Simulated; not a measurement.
# TiAl3: single points about a listed cell

A set of self-consistent runs on TiAl3 under moves of single atoms, distortions that keep the symmetry, other functionals, to map its energy surface near the listed cell.

Method: DFT PBEsol, scalar-relativistic, plane waves, PAW.

**1. The structure to begin with**

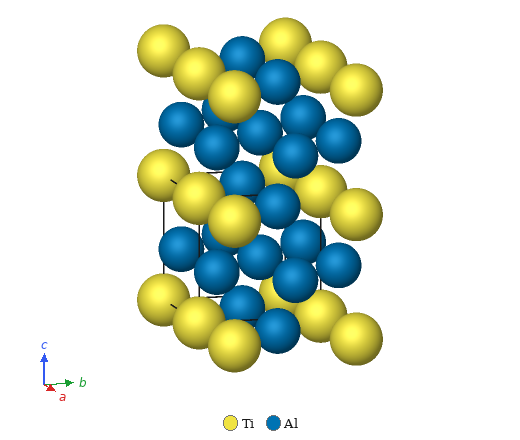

Start, viewed slightly off an axis; titanium yellow, aluminium blue. 2×1×2 cells are drawn. Atoms on the faces are drawn again on the opposite ones.

Coordinates:

```
Ti Al
1.0
     3.95567    0.00000    0.00000
     0.00000    3.95567    0.00000
     0.00000    0.00000    3.95567
Ti Al
1 3
Cartesian
  0.0000 0.0000 0.0000
  1.9778 1.9778 0.0000
  1.9778 0.0000 1.9778
  0.0000 1.9778 1.9778
```

The structure comes from the Materials Project (structure only).

**2. One atom moved**

What differs from the listed cell: atom 3 (Al) moved by 0.15 Å.

input.yaml reads:

```yaml
crystal:
  lattice:
    - [3.95567125, 0.0, 0.0]
    - [0.0, 3.95567125, 0.0]
    - [0.0, 0.0, 3.95567125]
  atoms:
    - { symbol: Ti, position: [0.0, 0.0, 0.0] }
    - { symbol: Al, position: [0.5, 0.5, 0.0] }
    - { symbol: Al, position: [0.5379202392, 0.0, 0.5] }
    - { symbol: Al, position: [0.0, 0.5, 0.5] }
basis:
  ecutwfc: 420
kpoints:
  mp_grid: { grid: [10, 10, 10] }
hamiltonian:
  xc: pbesol
scf:
  occupations: { method: gaussian, width: 0.1 }
output:
  forces: true
  stress: true
  eigenvalues: true
  write_density: true
  write_potential: true
  elf: true
  volumetric_format: npy
```

On the command line:

```bash
$ dft run input.yaml --threads 1 --pin off --max-ram 1331MiB --backend cpu --events-out ev --progress --plain --runs-dir out
```

Output (excerpt; [...] marks lines left out):

```text
Warning: RAYON_NUM_THREADS=1 ignored (pool sized by the plan → 1); use --threads N
[...]
Pseudopotentials: kind: paw
Pseudopotential: Ti, paw, valence charge 12, recommended cutoff 420 eV (normal), Ti.paw
Pseudopotential: Al, paw, valence charge 3, recommended cutoff 420 eV (normal), Al.paw
Functional definition: PBEsol
[...]
Crystal: 4 atoms, lattice volume = 61.896 Å³
Basis set: ecut = 420 eV, 1213 PW (Γ), exchange–correlation on 54×54×54 points (8 copies of the dense FFT grid, shifted against one another)
Bands: 15, of which v1, the nominal top of the filled ones, is band 11 counted from 1 (10 counted from 0)
Symmetry: 4 space group operations
Space group: Pmm2 (ITA 25), of the structure as read, at distance tolerance 4.0e-5 Å
k-points: 216 of 1000 (time reversal used)
[...]
SCF iter   1: F=—  HF=-4048.975947 eV  |F-HF|=—  |Δ(HF+E_count)|=         —  Δρ=3.06e-3  dr2=6.70e-3  ethr=1.77e-3  ⟨swp⟩=5.3  Hψ=18429  notcnv=0
[...]
SCF iter   6: F=-4048.973799 eV  HF=-4048.973799 eV  |F-HF|=5.29e-10  |Δ(HF+E_count)|=   1.07e-8  Δρ=1.43e-6  dr2=1.21e-9  ethr=2.04e-10  ⟨swp⟩=4.7  Hψ=16431  notcnv=0
[...]
SCF converged after 6 iterations
Free energy (F): -4048.973799 eV
[...]
E sigma→0 (E₀):  -4048.968313 eV
Entropy (-TS):   -0.010973 eV (-2.743 meV/atom)
Fermi energy:    10.414905 eV
[...]
--- Forces (eV/Å), atoms counted from 1 ---
  atom   1  Ti     0.60387089     0.00000000     0.00000000
  atom   2  Al     0.05303116     0.00000000     0.00000000
  atom   3  Al    -1.09431638     0.00000000     0.00000000
  atom   4  Al     0.43740946     0.00000000     0.00000000
[...]
--- Stress (GPa, compression-positive) ---
       -0.006226       0.000000       0.000000
        0.000000      -0.163100       0.000000
        0.000000       0.000000       0.025289
  P = ⅓ Tr σ = -0.0480 GPa (-0.480 kbar)
--- Band table (eV; the first three rows and the last of 216) ---
  k-point 0: bands = ["-46.2940", "-22.7102", "-22.7088", "-22.7073", "-0.4248", "7.2232", "7.2912", "8.2183", "8.2236", "8.2870", "10.5410", "10.5511", "10.5566", "11.0749", "14.4615"]
[...]
```

Run time: 39 s. Hardware: 1 thread of an x86-64 CPU, shared host; peak memory 0.51 GiB.

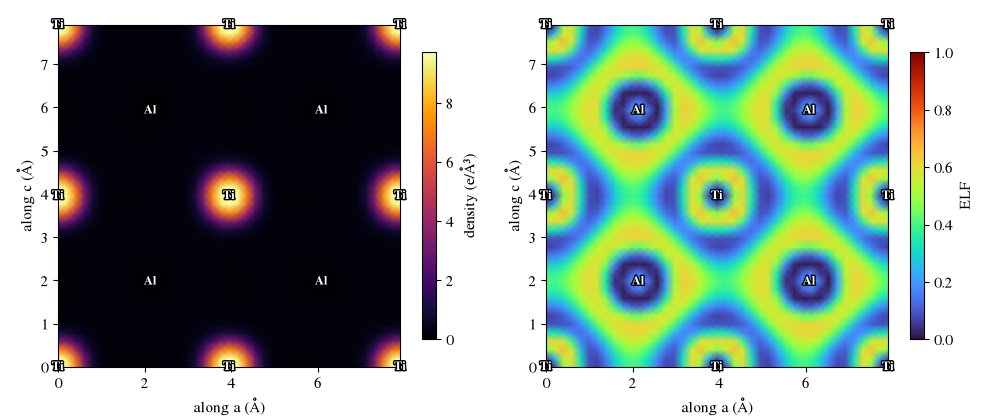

Density (left) and ELF (right) in a lattice plane of the grid's cell (edges 3.96 and 3.96 Å, at 0.000 of the third edge), which holds Ti and Al. Only atoms in the plane are labelled. Both are smooth fields of the valence electrons: close to the nuclei they are not physical.

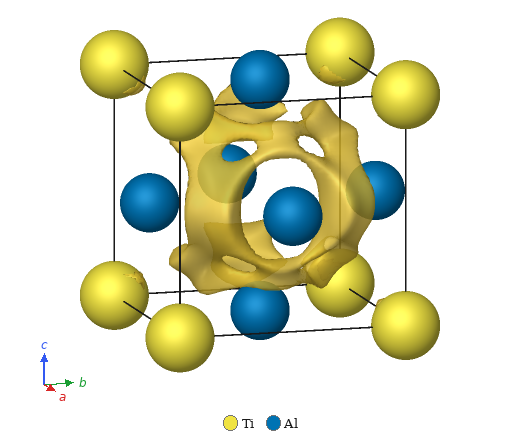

Surface of ELF = 0.66, drawn in one cell.

Maxima of ELF outside the ion cores: 0.72 on the Al–Al line, 1.3 Å from Al.

**3. Another functional, on a distorted cell: LDA**

Against the listed cell: strain xx, yy, zz, yz, xz, xy = +3.8, +3.8, +3.8, +0.0, +0.0, +0.0 %.

input.yaml reads:

```yaml
crystal:
  lattice:
    - [4.1060263142, 0.0, 0.0]
    - [0.0, 4.1060263142, 0.0]
    - [0.0, 0.0, 4.1060263142]
  atoms:
    - { symbol: Ti, position: [0.0, 0.0, 0.0] }
    - { symbol: Al, position: [0.5, 0.5, 0.0] }
    - { symbol: Al, position: [0.5, 0.0, 0.5] }
    - { symbol: Al, position: [0.0, 0.5, 0.5] }
basis:
  ecutwfc: 420
kpoints:
  mp_grid: { grid: [10, 10, 10] }
hamiltonian:
  xc: lda
scf:
  occupations: { method: gaussian, width: 0.1 }
output:
  forces: true
  stress: true
  eigenvalues: true
```

On the command line:

```bash
$ dft run input.yaml --threads 1 --pin off --max-ram 1331MiB --backend cpu --events-out ev --progress --plain --runs-dir out
```

Output (excerpt; [...] marks lines left out):

```text
Warning: RAYON_NUM_THREADS=1 ignored (pool sized by the plan → 1); use --threads N
[...]
[... 3 set-up lines as earlier in the session ...]
Functional definition: SPW92
[...]
Crystal: 4 atoms, lattice volume = 69.225 Å³
Basis set: ecut = 420 eV, 1357 PW (Γ)
Bands: 15, of which v1, the nominal top of the filled ones, is band 11 counted from 1 (10 counted from 0)
Symmetry: 48 space group operations
Space group: Pm-3m (ITA 221), of the structure as read, at distance tolerance 4.1e-5 Å
k-points: 56 of 1000
[...]
SCF iter   1: F=—  HF=-3990.098265 eV  |F-HF|=—  |Δ(HF+E_count)|=         —  Δρ=5.25e-3  dr2=3.80e-2  ethr=1.77e-3  ⟨swp⟩=5.5  Hψ=4784  notcnv=0
[...]
SCF iter   6: F=-3990.092812 eV  HF=-3990.092812 eV  |F-HF|=3.78e-10  |Δ(HF+E_count)|=   5.71e-8  Δρ=1.50e-6  dr2=1.37e-9  ethr=4.76e-10  ⟨swp⟩=4.9  Hψ=3258  notcnv=0
[...]
SCF converged after 6 iterations
Free energy (F): -3990.092812 eV
[...]
E sigma→0 (E₀):  -3990.086404 eV
Entropy (-TS):   -0.012815 eV (-3.204 meV/atom)
Fermi energy:    8.926570 eV
[...]
--- Forces (eV/Å), atoms counted from 1 ---
  atom   1  Ti     0.00000000    -0.00000000     0.00000000
  atom   2  Al     0.00000000    -0.00000000     0.00000000
  atom   3  Al     0.00000000    -0.00000000     0.00000000
  atom   4  Al    -0.00000000    -0.00000000    -0.00000000
[...]
--- Stress (GPa, compression-positive) ---
      -12.684893       0.000000       0.000000
       -0.000000     -12.684893       0.000000
        0.000000       0.000000     -12.684893
  P = ⅓ Tr σ = -12.6849 GPa (-126.849 kbar)
--- Band table (eV; the first three rows and the last of 56) ---
  k-point 0: bands = ["-47.6819", "-24.2666", "-24.2666", "-24.2666", "-1.2125", "6.0189", "6.0189", "6.9059", "6.9059", "6.9059", "9.0714", "9.0714", "9.0714", "9.7444", "12.1303"]
[...]
```

It took 6.1 s on 1 thread of an x86-64 CPU, shared host; peak memory 0.36 GiB.

**4. A run with other settings**

input.yaml: that of step 3 with these lines changed.

```diff
@@ -17,6 +17,8 @@
 scf:
-  occupations: { method: gaussian, width: 0.1 }
+  occupations: { method: fermi_dirac, width: 0.3 }
+  n_extra_bands: 0
+  max_iter: 50
 output:
   forces: true
+  eigenvalues: true
   stress: true
-  eigenvalues: true
```

On the command line:

```bash
$ dft run input.yaml --threads 1 --pin off --max-ram 1331MiB --backend cpu --events-out ev --progress --plain --runs-dir out
```

Output:

```text
Error: inconsistent input (scf.n_extra_bands, scf.occupations.method): n_bands = 11 leaves no empty band above the 11 bands per channel that the deck's 21 electrons occupy, and the occupations search for the Fermi level (a smearing at a finite width, or tetrahedra): a level found among occupied bands alone can fill a metal as an insulator; raise scf.n_extra_bands until at least 12 bands are solved (omitted, it auto-derives to 16) (see scf.n_extra_bands in the input reference)
```

Wall time 0.27 s (1 thread, shared host); peak memory 0.09 GiB.

**5. Reading the log**

The run ended at the input check. Its message: «inconsistent input (scf.n_extra_bands, scf.occupations.method): n_bands = 11 leaves no empty band above the 11 bands per channel that the deck's 21 electrons occupy ...»

In the input, scf.occupations.method is fermi_dirac; scf.occupations.width is 0.3; scf.n_extra_bands is 0. The band count leaves no room above the highest filled state.

What to do: delete scf.n_extra_bands (the default then holds) and set scf.occupations.method to gaussian and scf.occupations.width to 0.1.

**6. A change within the space group**

Against the listed cell: strain xx, yy, zz, yz, xz, xy = +0.2, +0.2, +0.2, +0.0, +0.0, +0.0 %.

input.yaml: that of step 3 with these lines changed.

```diff
@@ -2,5 +2,5 @@
   lattice:
-    - [4.1060263142, 0.0, 0.0]
-    - [0.0, 4.1060263142, 0.0]
-    - [0.0, 0.0, 4.1060263142]
+    - [3.9652835311, 0.0, 0.0]
+    - [0.0, 3.9652835311, 0.0]
+    - [0.0, 0.0, 3.9652835311]
   atoms:
@@ -15,3 +15,3 @@
 hamiltonian:
-  xc: lda
+  xc: pbesol
 scf:
```

On the command line:

```bash
$ dft run input.yaml --threads 1 --pin off --max-ram 1331MiB --backend cpu --events-out ev --progress --plain --runs-dir out
```

Output (excerpt; [...] marks lines left out):

```text
Warning: RAYON_NUM_THREADS=1 ignored (pool sized by the plan → 1); use --threads N
[...]
[... 4 set-up lines as earlier in the session ...]
[...]
Crystal: 4 atoms, lattice volume = 62.348 Å³
Basis set: ecut = 420 eV, 1213 PW (Γ), exchange–correlation on 54×54×54 points (8 copies of the dense FFT grid, shifted against one another)
Bands: 15, of which v1, the nominal top of the filled ones, is band 11 counted from 1 (10 counted from 0)
[... 1 set-up line as earlier in the session ...]
Space group: Pm-3m (ITA 221), of the structure as read, at distance tolerance 4.0e-5 Å
k-points: 56 of 1000
[...]
SCF iter   1: F=—  HF=-4049.055205 eV  |F-HF|=—  |Δ(HF+E_count)|=         —  Δρ=3.03e-3  dr2=6.91e-3  ethr=1.77e-3  ⟨swp⟩=5.4  Hψ=4793  notcnv=0
[...]
SCF iter   6: F=-4049.052973 eV  HF=-4049.052973 eV  |F-HF|=5.86e-10  |Δ(HF+E_count)|=   1.02e-8  Δρ=1.37e-6  dr2=1.29e-9  ethr=2.00e-10  ⟨swp⟩=2.3  Hψ=2741  notcnv=0
[...]
SCF converged after 6 iterations
Free energy (F): -4049.052973 eV
[...]
E sigma→0 (E₀):  -4049.047466 eV
Entropy (-TS):   -0.011013 eV (-2.753 meV/atom)
Fermi energy:    10.332701 eV
[...]
--- Forces (eV/Å), atoms counted from 1 ---
  atom   1  Ti    -0.00000000    -0.00000000    -0.00000000
  atom   2  Al    -0.00000000    -0.00000000     0.00000000
  atom   3  Al     0.00000000    -0.00000000     0.00000000
  atom   4  Al     0.00000000     0.00000000     0.00000000
[...]
--- Stress (GPa, compression-positive) ---
       -1.405898      -0.000000       0.000000
        0.000000      -1.405898       0.000000
        0.000000      -0.000000      -1.405898
  P = ⅓ Tr σ = -1.4059 GPa (-14.059 kbar)
--- Band table (eV; the first three rows and the last of 56) ---
  k-point 0: bands = ["-46.4047", "-22.8153", "-22.8153", "-22.8153", "-0.4675", "7.2134", "7.2134", "8.1521", "8.1521", "8.1521", "10.4636", "10.4636", "10.4636", "11.0035", "14.3549"]
[...]
```

Run time: 6.2 s. Hardware: 1 thread of an x86-64 CPU, shared host; peak memory 0.36 GiB.

**7. Changing settings: ecutwfc 22.0 Ry, ecutrho_ratio 12**

input.yaml: that of step 6 with these lines changed.

```diff
@@ -11,3 +11,4 @@
 basis:
-  ecutwfc: 420
+  ecutwfc: "22.0 Ry"
+  ecutrho_ratio: 12
 kpoints:
@@ -20,3 +21,3 @@
   forces: true
+  eigenvalues: true
   stress: true
-  eigenvalues: true
```

On the command line:

```bash
$ dft run input.yaml --threads 1 --pin off --max-ram 1331MiB --backend cpu --events-out ev --progress --plain --runs-dir out
```

Output (excerpt; [...] marks lines left out):

```text
Warning: basis.ecutwfc = 299.325248705868 eV is below the records' recommended 420 eV, and the density's cutoff is lower with it unless basis.ecutrho_ratio is high enough to keep the records' density cutoff: compare with a run at a higher cutoff
Warning: RAYON_NUM_THREADS=1 ignored (pool sized by the plan → 1); use --threads N
[...]
[... 4 set-up lines as earlier in the session ...]
[...]
Crystal: 4 atoms, lattice volume = 62.348 Å³
Basis set: ecut = 299.325248705868 eV, 739 PW (Γ), exchange–correlation on 80×80×80 points (8 copies of the dense FFT grid, shifted against one another)
Bands: 15, of which v1, the nominal top of the filled ones, is band 11 counted from 1 (10 counted from 0)
[... 2 set-up lines as earlier in the session ...]
k-points: 56 of 1000
[...]
SCF iter   1: F=—  HF=-4048.831348 eV  |F-HF|=—  |Δ(HF+E_count)|=         —  Δρ=5.03e-3  dr2=9.34e-3  ethr=1.77e-3  ⟨swp⟩=5.4  Hψ=4777  notcnv=0
[...]
SCF iter   6: F=-4048.824942 eV  HF=-4048.824942 eV  |F-HF|=3.15e-9  |Δ(HF+E_count)|=   6.68e-8  Δρ=2.77e-6  dr2=5.80e-9  ethr=4.76e-10  ⟨swp⟩=4.4  Hψ=2681  notcnv=0
[...]
SCF converged after 6 iterations
Free energy (F): -4048.824942 eV
[...]
E sigma→0 (E₀):  -4048.819459 eV
Entropy (-TS):   -0.010966 eV (-2.741 meV/atom)
Fermi energy:    10.338588 eV
[...]
--- Forces (eV/Å), atoms counted from 1 ---
  atom   1  Ti    -0.00000000     0.00000000    -0.00000000
  atom   2  Al    -0.00000000    -0.00000000    -0.00000000
  atom   3  Al    -0.00000000    -0.00000000     0.00000000
  atom   4  Al     0.00000000     0.00000000    -0.00000000
[...]
--- Stress (GPa, compression-positive) ---
       -1.113558       0.000000       0.000000
        0.000000      -1.113558       0.000000
        0.000000       0.000000      -1.113558
  P = ⅓ Tr σ = -1.1136 GPa (-11.136 kbar)
--- Band table (eV; the first three rows and the last of 56) ---
  k-point 0: bands = ["-46.4641", "-22.8602", "-22.8602", "-22.8602", "-0.4718", "7.2131", "7.2131", "8.1644", "8.1644", "8.1644", "10.4676", "10.4676", "10.4676", "11.0007", "14.3429"]
[...]
```

Wall time 4.4 s (1 thread of an x86-64 CPU, shared host); peak memory 0.39 GiB.

```tsv
run	ending	energy change	pressure (GPa)	gap (eV)	force (eV/Å)	cycles	time
step 6	converged	0	-1.4	0.00	0.00	6	6.2 s
variant	converged	+57.0 meV/atom	-1.1	0.00	0.00	6	4.4 s
```

Changing the cutoff and numerical grids moves the energy by +57.0 meV/atom. The log warns that the cutoff is under what these potentials recommend, so the shift holds truncation error. The variant is not converged in its settings.

**8. A single atom displaced**

The change: atom 4 (Al) moved by 0.37 Å.

input.yaml: that of step 6 with these lines changed.

```diff
@@ -2,5 +2,5 @@
   lattice:
-    - [3.9652835311, 0.0, 0.0]
-    - [0.0, 3.9652835311, 0.0]
-    - [0.0, 0.0, 3.9652835311]
+    - [3.95567125, 0.0, 0.0]
+    - [0.0, 3.95567125, 0.0]
+    - [0.0, 0.0, 3.95567125]
   atoms:
@@ -9,3 +9,3 @@
     - { symbol: Al, position: [0.5, 0.0, 0.5] }
-    - { symbol: Al, position: [0.0, 0.5, 0.5] }
+    - { symbol: Al, position: [-0.0361228199, 0.4429502641, 0.5665399077] }
 basis:
```

On the command line:

```bash
$ dft run input.yaml --threads 1 --pin off --max-ram 1331MiB --backend cpu --events-out ev --progress --plain --runs-dir out
```

Output:

```text
Warning: RAYON_NUM_THREADS=1 ignored (pool sized by the plan → 1); use --threads N
Engine: dft, x86_64-unknown-linux-gnu
[... 4 set-up lines as earlier in the session ...]
  exchange = pbesol_x
  correlation = pbesol_c
Crystal: 4 atoms, lattice volume = 61.896 Å³
Basis set: ecut = 420 eV, 1213 PW (Γ), exchange–correlation on 54×54×54 points (8 copies of the dense FFT grid, shifted against one another)
Bands: 15, of which v1, the nominal top of the filled ones, is band 11 counted from 1 (10 counted from 0)
Symmetry: 1 space group operations
Space group: P1 (ITA 1), of the structure as read, at distance tolerance 4.0e-5 Å
k-points: 504 of 1000 (time reversal used)
Non-local potential: Ti, projectors of the file, l = 0: 3, l = 1: 2, l = 2: 3, l = 3: 1
Non-local potential: Al, projectors of the file, l = 0: 2, l = 1: 2, l = 2: 1
PAW form: soft (Blöchl's): semilocal exchange-correlation on the pseudo side does not see the compensation charge
PAW frozen core: Ti, regenerated for the run's functional, and the local potential with it (the file was generated under x = pbe(κ = 0.804, μ = 0.2195149727645171), c = pbe(β = 0.06672455060314922))
PAW frozen core: Al, regenerated for the run's functional, and the local potential with it (the file was generated under x = pbe(κ = 0.804, μ = 0.2195149727645171), c = pbe(β = 0.06672455060314922))
PAW one-centre angular grid: Ti, 590 points (default); XC on 64 Gauss nodes
PAW one-centre angular grid: Al, 110 points (default); XC on 64 Gauss nodes
Initial density: superposition of atomic densities (neutral atoms: chi_scale 0, normalization atom), corrected by the library's trained network
Initial wavefunctions: pseudopotential atomic-orbital guess
Functional: x = pbesol(κ = 0.804, μ = 0.12345679012345678), c = pbesol(β = 0.046)
SCF iter   1: F=—  HF=-4048.512959 eV  |F-HF|=—  |Δ(HF+E_count)|=         —  Δρ=3.07e-3  dr2=5.42e-3  ethr=1.77e-3  ⟨swp⟩=5.4  Hψ=43484  notcnv=0
preconditioner: auto → Kerker (q_TF=auto, 2.279 Å⁻¹)  [metal: Δε(μ)=0.004 eV  Ē_g=5.528 eV  σ=0.100 eV  W_gap=0.02  n_scr=18 (ndim 8)  ℏωp=17.0 eV  f_vac=0.000  D(μ)=2.12/eV (n_scr^D=18)]
SCF iter   2: F=—  HF=-4048.511743 eV  |F-HF|=—  |Δ(HF+E_count)|=   1.22e-3  Δρ=1.67e-3  dr2=1.98e-3  ethr=2.58e-5  ⟨swp⟩=1.0  Hψ=11595  notcnv=0
SCF iter   3: F=—  HF=-4048.511277 eV  |F-HF|=—  |Δ(HF+E_count)|=   4.66e-4  Δρ=2.20e-4  dr2=5.12e-5  ethr=9.44e-6  ⟨swp⟩=2.3  Hψ=13061  notcnv=0
SCF iter   4: F=—  HF=-4048.511290 eV  |F-HF|=—  |Δ(HF+E_count)|=   1.27e-5  Δρ=3.80e-5  dr2=8.48e-7  ethr=2.44e-7  ⟨swp⟩=2.6  Hψ=10619  notcnv=0
iter 5 did not close the SCF: its close was put off for the readings that it lacked (scf_convergence_deferred on its scf_iter line)
SCF iter   5: F=-4048.511289 eV  HF=-4048.511289 eV  |F-HF|=3.37e-8  |Δ(HF+E_count)|=   1.42e-7  Δρ=9.26e-6  dr2=6.18e-8  ethr=4.04e-9  ⟨swp⟩=2.5  Hψ=10872  notcnv=0
```

It took 62 s on 1 thread of an x86-64 CPU, shared host.

The run hit its time limit, so its numbers aren't used.

**9. A change within the space group**

Against the listed cell: strain xx, yy, zz, yz, xz, xy = -1.6, -1.6, -1.6, +0.0, +0.0, +0.0 %.

input.yaml reads:

```yaml
crystal:
  lattice:
    - [3.891826716, 0.0, 0.0]
    - [0.0, 3.891826716, 0.0]
    - [0.0, 0.0, 3.891826716]
  atoms:
    - { symbol: Ti, position: [0.0, 0.0, 0.0] }
    - { symbol: Al, position: [0.5, 0.5, 0.0] }
    - { symbol: Al, position: [0.5, 0.0, 0.5] }
    - { symbol: Al, position: [0.0, 0.5, 0.5] }
basis:
  ecutwfc: 420
kpoints:
  mp_grid: { grid: [10, 10, 10] }
hamiltonian:
  xc: pbesol
scf:
  occupations: { method: gaussian, width: 0.1 }
output:
  forces: true
  stress: true
  eigenvalues: true
  populations: true
```

On the command line:

```bash
$ dft run input.yaml --threads 1 --pin off --max-ram 1331MiB --backend cpu --events-out ev --progress --plain --runs-dir out
```

Output (excerpt; [...] marks lines left out):

```text
Warning: RAYON_NUM_THREADS=1 ignored (pool sized by the plan → 1); use --threads N
[...]
[... 4 set-up lines as earlier in the session ...]
[...]
Crystal: 4 atoms, lattice volume = 58.947 Å³
Basis set: ecut = 420 eV, 1189 PW (Γ), exchange–correlation on 54×54×54 points (8 copies of the dense FFT grid, shifted against one another)
Bands: 15, of which v1, the nominal top of the filled ones, is band 11 counted from 1 (10 counted from 0)
[... 1 set-up line as earlier in the session ...]
Space group: Pm-3m (ITA 221), of the structure as read, at distance tolerance 3.9e-5 Å
k-points: 56 of 1000
[...]
SCF iter   1: F=—  HF=-4049.017927 eV  |F-HF|=—  |Δ(HF+E_count)|=         —  Δρ=3.28e-3  dr2=7.84e-3  ethr=1.77e-3  ⟨swp⟩=5.4  Hψ=4803  notcnv=0
[...]
Free energy (F): -4049.015216 eV
[...]
E sigma→0 (E₀):  -4049.010047 eV
Entropy (-TS):   -0.010338 eV (-2.584 meV/atom)
Fermi energy:    11.037362 eV
[...]
--- Forces (eV/Å), atoms counted from 1 ---
  atom   1  Ti     0.00000000     0.00000000     0.00000000
  atom   2  Al     0.00000000    -0.00000000    -0.00000000
  atom   3  Al     0.00000000    -0.00000000     0.00000000
  atom   4  Al     0.00000000    -0.00000000     0.00000000
[...]
--- Stress (GPa, compression-positive) ---
        5.273320       0.000000       0.000000
       -0.000000       5.273320       0.000000
        0.000000       0.000000       5.273320
  P = ⅓ Tr σ = 5.2733 GPa (52.733 kbar)
--- Band table (eV; the first three rows and the last of 56) ---
  k-point 0: bands = ["-45.5747", "-22.0035", "-22.0035", "-22.0035", "-0.1033", "7.7868", "7.7868", "8.8033", "8.8033", "8.8033", "11.1529", "11.1529", "11.1529", "11.6607", "15.4825"]
[...]
--- Löwdin populations: 4 sites ---
  site symbol       q [e]
     0     Ti     11.6073
     1     Al      3.0813
     2     Al      3.0813
     3     Al      3.0813
  spilling = 0.007088 (of n_electrons = 21.000000)
```

It took 7.4 s on 1 thread of an x86-64 CPU, shared host; peak memory 0.35 GiB.

By site:

```tsv
atom	Löwdin electrons
Ti1	11.61
Al2	3.08
Al3	3.08
Al4	3.08
```

**10. All points side by side**

| step | case | energy (meV/atom) | pressure (GPa) | largest force (eV/Å) | gap on the mesh (eV) |
| --- | --- | --- | --- | --- | --- |
| 2 | one atom moved | +0.0 | 0.0 | 1.09 | 0.00 |
| 3 | another functional, on a distorted cell: LDA | n/a | -12.7 | 0.00 | 0.00 |
| 6 | a change within the space group | -19.8 | -1.4 | 0.00 | 0.00 |
| 8 | a single atom displaced | timeout |  |  |  |
| 9 | a change within the space group | -10.4 | 5.3 | 0.00 | 0.00 |

Energies are counted from step 2, with the smearing taken to zero. Other atoms or functionals have another zero of energy (n/a). A gap of 0.00 means none on the mesh at this level.

Among the distorted cells of the listed formula and level the largest force, 1.09 eV/Å, acts on Al3 in step 2. The distorted cells of the listed formula and level show no gap on the mesh.
